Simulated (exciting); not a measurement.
# X-ray absorption near the N K edge of Be₃N₂ from the Bethe–Salpeter equation

Be₃N₂ in the trigonal space group R3m, a = 2.840 Å and c = 14.599 Å. The absorbing N atom has seven Be at 1.78 to 2.20 Å as nearest neighbours. The all-electron program exciting solved the Bethe–Salpeter equation for the N K edge on LDA bands, with 15 empty bands on 4 × 4 × 4 k-points and a Lorentzian half width of 0.45 eV. The curves differ in how much of the interaction between the excited electron and the core hole they keep.

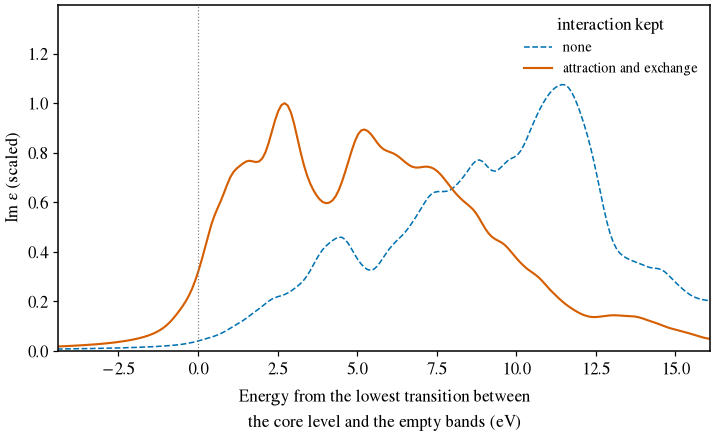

In the range drawn the curve without any interaction is highest at 11.5 eV, the one with the full interaction at 2.7 eV. Of the absorption drawn, the part below 3 eV rises from 6 to 31 %: the attraction between the electron and the hole moves weight down. The first bright line lies 0.7 eV below the plot's zero: there the electron is bound to the core hole, though the broadening merges the line with its neighbours. On 64 k-points such energies aren't converged. Small wiggles at higher energy come partly from the coarse mesh. The crystal has two inequivalent N sites; this is one of them. The structure is taken as given: this run doesn't tell whether it is the form that the compound takes at room conditions.

Values given without a source come from calculations.

Run times and hardware (exciting, LDA, LAPW, Be3N2, 5 atoms), on shared hosts:

| run | k-mesh | empty bands | hardware | wall time |
| --- | --- | --- | --- | --- |
| SCF | 5×5×5 | – | 2 MPI ranks of Arm Neoverse V1 | 66 s |
| core-level BSE, from stored matrix elements | 4×4×4 | 15 | 2 MPI ranks of Arm Neoverse V1 | 11 min |
| independent-particle core spectrum, from stored matrix elements | 4×4×4 | 15 | 2 threads of Arm Neoverse V1 | 1.5 s |

Each time is that of one step. Some steps read the files of earlier runs, which need not all be listed here.
